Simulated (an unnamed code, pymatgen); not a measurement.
# The cell of ThIr₂ by three functionals, against the measured one

ThIr₂, cubic, space group Fd3̄m (No. 227), a = 7.642 Å, as measured (Journal of the Less-Common Metals 63, P25 (1979)). The cell and the atoms were relaxed at zero pressure with three functionals in the unnamed code.

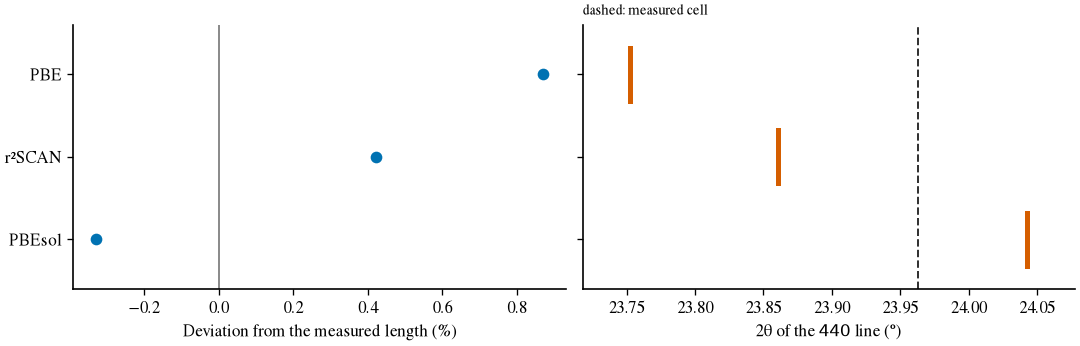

The volume deviates by −1.0 % with PBEsol, the smallest cell, to +2.6 % with PBE, the largest. In a powder pattern that matters: with Ag Kα radiation (0.5609 Å) the (440) line stands at 23.96° for the measured cell and between 23.75° and 24.04° for the computed ones, a smaller cell giving the larger angle. The computed cells leave out thermal expansion and zero-point motion, which usually make a real cell slightly larger; the temperature of the measurement isn't recorded.

| functional | a (Å) | volume (%) |
| --- | --- | --- |
| measured | 7.642 |  |
| PBEsol | 7.617 | −1.0 |
| r²SCAN | 7.674 | +1.3 |
| PBE | 7.709 | +2.6 |

What the underlying runs cost (ThIr2), all on 2 threads of Arm Neoverse N1, shared host:

| program | run | level | atoms | k-mesh | cutoff | wall time |
| --- | --- | --- | --- | --- | --- | --- |
| pymatgen | X-ray powder pattern | – | – | – | – | 3.4 s |
| unnamed code | cell relaxation | PBEsol | 6 | 8×8×8 | 420 eV | 77 s |
| unnamed code | cell relaxation | r2SCAN | 6 | 8×8×8 | 500 eV | 2 min |
| unnamed code | cell relaxation | PBE | 6 | 8×8×8 | 420 eV | 59 s |
